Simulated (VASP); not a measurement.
# A VASP study of BiPO4 (r2SCAN): structure first, properties next, part 5 of 5

Aim: relax BiPO4, then compute properties on the relaxed cell. The start is a computed cell from the Materials Project.

VASP 6.6.1; r2SCAN; plane waves and PAW (Bi_d, P, O).

Still holding for the runs below: Spin-orbit coupling is off here; with elements this heavy it splits and shifts levels by tenths of an eV or more.

So far, gap on the k-mesh (eV): step 2 (relaxing cell and atoms (r2SCAN)) 4.58; step 5 (density of states (r2SCAN)) 4.47; step 6 (field gradients at the nuclei (r2SCAN)) 4.58.

## 7. Independent-particle dielectric function (r2SCAN)

LOPTICS sums transitions from filled to empty bands. The mesh is finer than in the run before. NBANDS is raised for it.

INCAR

```
SYSTEM = BiPO4
PREC = Accurate
ENCUT = 520
EDIFF = 1E-06
NELM = 100
ISMEAR = 0
SIGMA = 0.05
LREAL = .FALSE.
ALGO = Normal
METAGGA = R2SCAN
LASPH = .TRUE.
NBANDS = 140
LORBIT = 11
LWAVE = .FALSE.
LCHARG = .FALSE.
KPAR = 8
LOPTICS = .TRUE.
NEDOS = 1500
CSHIFT = 0.1
```

POSCAR

```
BiPO4
1.0
    4.7344267995      0.0000000000      0.0079846223
    0.0000000000      7.1869215062      0.0000000000
   -0.4378036608      0.0000000000      4.7140852845
Bi P O
2 2 8
Direct
    0.8667411071      0.2500000000      0.8647137891
    0.1332588929      0.7500000000      0.1352862109
    0.3446782425      0.2500000000      0.3410283785
    0.6553217575      0.7500000000      0.6589716215
    0.1916799122      0.4175712497      0.1885863219
    0.6875040326      0.7500000000      0.3402228069
    0.8083200878      0.9175712497      0.8114136781
    0.8083200878      0.5824287503      0.8114136781
    0.1916799122      0.0824287503      0.1885863219
    0.3124959674      0.2500000000      0.6597771931
    0.6632187432      0.2500000000      0.3068349532
    0.3367812568      0.7500000000      0.6931650468
```

KPOINTS

```
Automatic mesh
0
Gamma
7 5 7
0 0 0
```

PAW data sets: Bi_d, P and O (PBE family, release 64).

Started as:

```bash
$ mpirun -np 8 vasp_std
```

Output:

```text
[... set-up lines as in an earlier step ...]
 entering main loop
       N       E                     dE             d eps       ncg     rms          rms(c)
DAV:   1     0.814420878716E+03    0.81442E+03   -0.33276E+04 21032   0.715E+02
DAV:   2    -0.113361185488E+03   -0.92778E+03   -0.82537E+03 22136   0.241E+02
DAV:   3    -0.242513752917E+03   -0.12915E+03   -0.12409E+03 23904   0.915E+01
DAV:   4    -0.246737422935E+03   -0.42237E+01   -0.42095E+01 24576   0.161E+01
DAV:   5    -0.246842418421E+03   -0.10500E+00   -0.10494E+00 31216   0.242E+00    0.344E+01
DAV:   6    -0.207326218078E+03    0.39516E+02   -0.49518E+00 30468   0.174E+01    0.172E+01
DAV:   7    -0.207957994128E+03   -0.63178E+00   -0.47388E+00 27416   0.632E+00    0.548E+00
DAV:   8    -0.208041766482E+03   -0.83772E-01   -0.50099E-01 27136   0.283E+00    0.263E+00
DAV:   9    -0.208061722956E+03   -0.19956E-01   -0.73776E-02 25784   0.126E+00    0.746E-01
DAV:  10    -0.208062701962E+03   -0.97901E-03   -0.19079E-02 24488   0.386E-01    0.432E-01
DAV:  11    -0.208063190904E+03   -0.48894E-03   -0.17875E-03 27352   0.153E-01    0.175E-01
DAV:  12    -0.208063325243E+03   -0.13434E-03   -0.33902E-04 27376   0.742E-02    0.128E-01
DAV:  13    -0.208063358631E+03   -0.33389E-04   -0.15506E-04 25104   0.619E-02    0.188E-02
DAV:  14    -0.208063362296E+03   -0.36654E-05   -0.31218E-05 24064   0.132E-02    0.991E-03
DAV:  15    -0.208063362016E+03    0.27999E-06   -0.48122E-07 22928   0.198E-03
   1 F= -.20806336E+03 E0= -.20806336E+03  d E =-.140589E-10
 optical routines
 imaginary and real dielectric function
 direction            1
 direction            2
 direction            3
```

Wall time 6 min (8 MPI ranks of Intel Xeon 6975P-C (Granite Rapids), shared host); peak memory 16 GiB; 42 min of CPU time.

From OUTCAR (step 7):

```text
   k-points           NKPTS =     75   k-points in BZ     NKDIM =     75   number of bands    NBANDS=    140

   NELECT =      88.0000    total number of electrons

 E-fermi :   3.6549

 k-point     1 :       0.0000    0.0000    0.0000
  band No.  band energies     occupation
    ...
     40       1.9925      2.00000
     41       2.0861      2.00000
     42       2.3013      2.00000
     43       2.3755      2.00000
     44       2.5293      2.00000
     45       8.8813      0.00000
     46       9.7433      0.00000
     47       9.9363      0.00000
     48      10.0056      0.00000
     49      10.3539      0.00000
    ...

  Total        0.0642441     -0.0327013      0.0524540      0.0000000      0.0000000      0.0040069
  in kB        0.6416053     -0.3265877      0.5238574      0.0000000      0.0000000      0.0400169
  external PRESSURE =       0.2796250 kB  Pullay stress =       0.0000000 kB

 POSITION                                       TOTAL-FORCE (eV/Angst)
 -----------------------------------------------------------------------------------
      3.72495      1.79673      4.08326        -0.005943      0.000000     -0.005909
      0.57168      5.39019      0.63881         0.005943      0.000000      0.005909
      1.48255      1.79673      1.61039        -0.001427      0.000000      0.000869
      2.81407      5.39019      3.11168         0.001427     -0.000000     -0.000869
      0.82493      3.00105      0.89054        -0.004068     -0.002181     -0.000677
      3.10599      5.39019      1.60933        -0.002027      0.000000     -0.001584
      3.47169      6.59451      3.83153         0.004068     -0.002181      0.000677
      3.47169      4.18587      3.83153         0.004068      0.002181      0.000677
      0.82493      0.59241      0.89054        -0.004068      0.002181     -0.000677
      1.19064      1.79673      3.11274         0.002027      0.000000      0.001584
      3.00563      1.79673      1.45174         0.000031      0.000000     -0.006134
      1.29100      5.39019      3.27033        -0.000031      0.000000      0.006134
 -----------------------------------------------------------------------------------
    total drift:                               -0.000000     -0.000000     -0.000000

  FREE ENERGIE OF THE ION-ELECTRON SYSTEM (eV)
  ---------------------------------------------------
  free  energy   TOTEN  =      -208.0633620165 eV

  energy  without entropy=     -208.0633620165  energy(sigma->0) =     -208.06336202

 plasma frequency squared (from intraband transitions) (eV^2)
  --------------------------------------------------------------------------------------
       0.000       0.000      -0.000
       0.000       0.000       0.000
      -0.000       0.000       0.000

[... 8 parts as in an earlier step ...]

[... 8 further parts left out ...]
```

These are independent-particle spectra without excitons or local fields, and fine structure depends on the mesh and on CSHIFT.

This step gave:

```
SCF cycles                     : 15
bands                          : 140
irreducible k-points           : 75
free energy (TOTEN)            : -208.0634 eV
Fermi energy                   : 3.655 eV
pressure                       : 0.02796 GPa
valence top at k               : -0.4286, 0.4, 0.1429
conduction bottom at k         : 0.4286, 0, 0
least direct gap at k          : 0.4286, 0.2, 0
gap on the k-mesh              : 4.467 eV
least direct gap on the k-mesh : 4.791 eV
```

The imaginary dielectric function has structure finer than the step of the table below, so its rows give means over 1 eV, whole bins alone (the curve runs from 0 to 25.0 eV). Peaks (eV: height): xx 5.1: 5.74, 5.8: 4.08, 6.9: 6.02, 12.0: 2.92; yy 6.0: 5.27, 7.1: 5.16, 11.2: 3.39, 13.1: 3.29; zz 5.1: 5.11, 5.8: 3.81, 6.9: 6.37, 11.9: 2.85.

The imaginary dielectric function by photon energy; means over each step:

```tsv
photon energy (eV)	xx	yy	zz
1	0.0107	0.00842	0.0105
2	0.0256	0.0194	0.0249
3	0.0552	0.0389	0.0533
4	0.183	0.0956	0.174
5	3.10	0.917	2.83
6	3.55	4.61	3.36
7	5.21	4.69	5.44
8	4.13	3.56	4.39
9	2.70	1.59	2.94
10	1.32	1.56	1.37
11	2.30	3.15	2.27
12	2.80	2.69	2.73
13	2.48	2.92	2.44
14	2.21	2.23	2.18
15	2.31	2.29	2.33
16	2.33	2.27	2.38
17	1.88	1.83	1.91
18	1.64	1.58	1.65
19	1.37	1.23	1.35
20	1.10	1.03	1.09
21	0.940	0.931	0.910
22	0.817	0.779	0.796
23	0.655	0.661	0.632
24	0.558	0.608	0.547
```

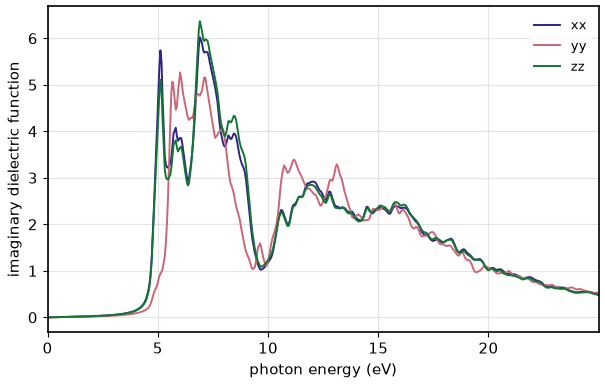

Imaginary dielectric function against photon energy.

The real dielectric function by photon energy:

```tsv
photon energy (eV)	xx	yy	zz
0	4.06	3.78	4.06
2	4.28	3.96	4.27
4	5.53	4.80	5.48
6	4.28	5.05	4.60
8	1.23	0.935	1.34
10	1.83	2.74	1.69
12	1.56	1.38	1.47
14	0.900	0.787	0.925
16	0.499	0.431	0.467
18	0.203	0.0755	0.132
20	0.0622	0.169	0.0283
22	0.154	0.232	0.149
24	0.344	0.403	0.351
```

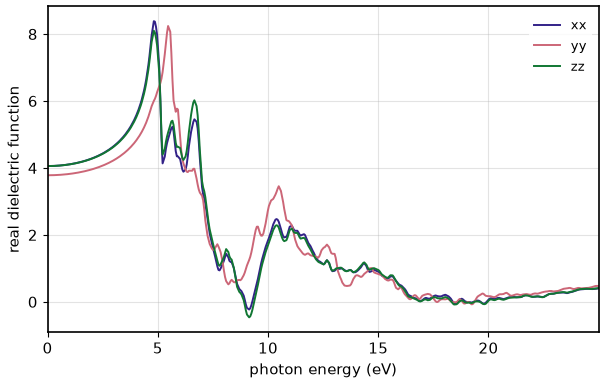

Real dielectric function against photon energy.

This mesh misses the point of the least direct gap (4.63 eV in the band run), so the true onset lies lower. The mean of ε2 over directions passes 5 % of its top at 4.47 eV, against a least direct gap of 4.79 eV on this mesh; what lies under the gap is the tail of the broadening by CSHIFT. The indirect gap (4.34 eV in the band run) doesn't show, since phonons are left out.

## 8. Summary of results

```yaml
relaxed_volume: 13.37 Å³/atom
relaxed_conventional_cell_a_b_c: 4.734, 7.187, 4.734 Å; angles 90.0, 95.2, 90.0°
space_group_after_relaxing_within_0p02_a: P2_1/m (No. 11)
band_gap: 4.34 eV, indirect (least direct gap of that run 4.63 eV)
gap_among_the_points_of_the_dos_mesh_alone_an_upper_bound: 4.47 eV
largest_field_gradient_vzz: 83.39 V/Å² on O5
strongest_peak_of_eps_2_mean_over_directions: 6.91 eV
eps_1_at_zero_frequency_no_local_fields_mean: 3.96
```

In words: With r2SCAN, BiPO4 relaxes to 13.37 Å³/atom in space group P2_1/m (held by the symmetry of the run) and has an indirect gap of 4.34 eV. Bands along the symmetry lines (r2SCAN): The path shows an indirect gap of 4.34 eV (valence top between S and R, conduction bottom at S). The least direct gap is 4.63 eV. Spin-orbit coupling is left out, and with elements this heavy it would split and shift bands near the edges, and it can change the kind of a small gap. No search among competing phases was made, and a listed structure need not be the one stable at ambient conditions. All values are for a static lattice at zero temperature.

[Lines on the potential files, build, host, timing and source positions are cut from VASP's logs without a mark.]

[Logs are printed without paths, hosts, clocks, repeated set-up lines and the standing remarks that a program may print on its own settings, such as how far it seeks lower states.]

[Hosts, paths, dates, database ids (printed as entryN), source tags and the programs' standing remarks are cut or masked in the printed files.]

[A measured line is paired with the nearest computed mode of its activity, which favours agreement.]

[In band tables of VASP the shares of atoms and orbitals are scaled to a sum of 1 inside the atoms' spheres.]
